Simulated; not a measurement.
# CdI2: optical spectrum from first principles

Wanted: where CdI2 starts to absorb, how strongly, and its refractive index. The cell comes from an older database entry, whose edges can differ from later determinations, mostly by under a per cent.

Program: an electronic-structure code. Level of theory: DFT, PBE, plane-wave PAW, default files, scalar-relativistic, independent-particle optical response without local fields. Results are calculated unless marked as measured.

## (1) The structure

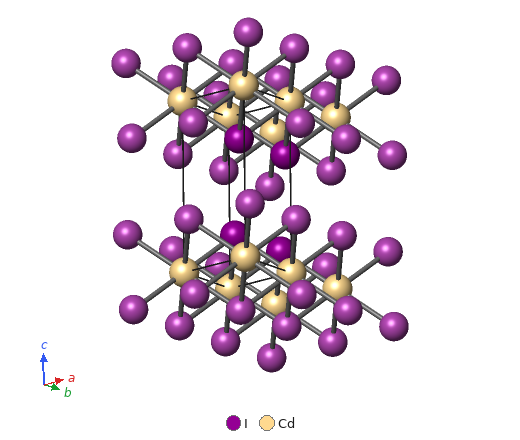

The cell as given, slightly off an axis (iodine purple, cadmium orange). 1×2×1 cells are drawn. Some periodic images of atoms are drawn too.

Structure file:

```cif
data_structure
_symmetry_space_group_name_H-M 'P-3m1'
_symmetry_Int_Tables_number 164
_cell_length_a 4.2440
_cell_length_b 4.2440
_cell_length_c 6.8590
_cell_angle_alpha 90.000
_cell_angle_beta 90.000
_cell_angle_gamma 120.000
_cell_volume 106.99
loop_
_atom_site_label
_atom_site_type_symbol
_atom_site_symmetry_multiplicity
_atom_site_Wyckoff_symbol
_atom_site_fract_x
_atom_site_fract_y
_atom_site_fract_z
_atom_site_occupancy
I1 I 2 d 0.66667 0.33333 0.75080 1
Cd1 Cd 1 a 0.00000 0.00000 0.00000 1
```

## (2) Ground state and bands

The self-consistent density comes first; it also tells whether there is a gap, which decides the occupations and the need for a Drude term.

This step: DFT, PBE, plane-wave PAW, default files, scalar-relativistic, ground state.

File input.yaml:

```yaml
crystal:
  lattice:
    - [4.244, 0.0, 0.0]
    - [-2.122, 3.6754118137, 0.0]
    - [0.0, 0.0, 6.859]
  atoms:
    - { symbol: I, position: [0.6666666667, 0.3333333333, 0.7508] }
    - { symbol: I, position: [0.3333333333, 0.6666666667, 0.2492] }
    - { symbol: Cd, position: [0.0, 0.0, 0.0] }
kpoints:
  mp_grid: { grid: [6, 6, 4] }
  band_path:
    path:
      - [[0.0, 0.0, 0.0], [0.5, 0.0, 0.0], [0.33333333, 0.33333333, 0.0], [0.0, 0.0, 0.0], [0.0, 0.0, 0.5], [0.5, 0.0, 0.5], [0.33333333, 0.33333333, 0.5], [0.0, 0.0, 0.5]]
      - [[0.5, 0.0, 0.5], [0.5, 0.0, 0.0]]
      - [[0.33333333, 0.33333333, 0.0], [0.33333333, 0.33333333, 0.5]]
    npoints: 6
scf:
  occupations: { method: fermi_dirac, width: 0.05 }
  n_extra_bands: 7
hamiltonian:
  xc: pbe
  pseudopotentials: { kind: paw }
output:
  forces: true
  stress: true
  populations: true
  write_bands: true
  write_density: true
  write_potential: true
  elf: true
  volumetric_format: npy
```

Run with:

```sh
> dft run input.yaml --threads 4 --pin off --max-ram 8192MiB --backend cpu --events-out ev --progress --plain --runs-dir out
```

Then come: spectrum; static response with local fields. Settings of the main run: response mesh 9×9×5, line width 0.1 eV, cutoff 420 eV, fixed occupations.

Q: Predict the gap on the path; least direct gap on the path; and electronic dielectric constant ε∞, mean over x, y and z.

Light drives vertical transitions, so the absorption sets in only above the least direct gap, 2.63 eV, apart from the broadening. At this level (PBE, independent particles) CdI2 has a mean ε∞ = 6.03 (5.34 with local fields) and n = 2.49 at 1550 nm (E ∥ x); absorption sets in near 2.7 eV, and Im ε peaks at 5.4 eV (E ∥ x). The gap is indirect (2.40 eV), so absorption without phonons can begin only at the direct gap of 2.63 eV.

* gap on the path: 2.40 eV
* least direct gap on the path: 2.63 eV
* electronic dielectric constant ε∞, mean over x, y and z (by symmetry where fewer were run) (independent particles): 6.03
* absorption onset, first axis (α over 10⁴ cm⁻¹, or the direct gap if that lies higher): 2.67 eV
* main peak of Im epsilon, first axis: 5.39 eV
* centre of weight of the strongest loss peak in the window, first axis: 16.4 eV
* photocurrent from vertical transitions in a film 500 nm thick on a perfect mirror (two passes), AM1.5G, no front reflection, all carriers collected: 4.31 mA/cm²
* electronic dielectric constant ε∞, mean over x, y and z (by symmetry where fewer were run) (static response with local fields): 5.34

The absorption coefficient passes 10⁴ cm⁻¹ at 2.67 eV, inside the visible range. The strongest loss structure up to 22 eV has its centre of weight at 16.4 eV; a free-electron gas of the 36.7 electrons in the f-sum would put its plasmon at 21.7 eV. Distinct maxima of Im ε, read by a parabola through the highest points, lie at 3.94 eV (10), 5.39 eV (10), 6.49 eV (7.4) and 8.05 eV (6.4) for E ∥ x or y. The f-sum over the summed bands holds 36.7 of the cell's 54 electrons outside the frozen cores, 32 of which lie in bands more than 12 eV below the Fermi level, whose transitions come at higher energies. Up to 22 eV the strength has a mean oscillator energy of 6.8 eV, well above the main peak, so higher transitions carry much of it. A film 1 µm thick would pass 63 % of daylight and look yellow-green in transmission (x = 0.394, y = 0.475). A larger true gap would move the edge to shorter wavelengths and change the colour. At 1064 nm the birefringence n(z) − n(x) is -0.035: the crystal is uniaxial negative at this level. In the base spectrum excitons and phonon-assisted transitions are missing, and so are local fields; PBE gaps are as a rule too small, which pulls the onset down and ε∞ up. In the base run ε includes the program's bounded estimate of what the bands above those summed add. Spin-orbit coupling is left out although heavy atoms are present.

Wall times in the study that this comes from, which may hold more runs than are used here (PBE, CdI2, 3 atoms, k-mesh 6×6×4, cutoff 420 eV), all on 4 threads of Intel Xeon Platinum 8559C (Emerald Rapids), shared host:

| run | dense mesh | wall time |
| --- | --- | --- |
| SCF and bands | – | 1.7 s |
| SCF and optical response | 9×9×5 | 45 s |
| dielectric response | – | 37 s |

[Logs are printed without paths, hosts, clocks, repeated set-up lines and the standing remarks that a program may print on its own settings, such as how far it seeks lower states.]

[Hosts, paths, dates, database ids (printed as entryN), source tags and the programs' standing remarks are cut or masked in the printed files.]
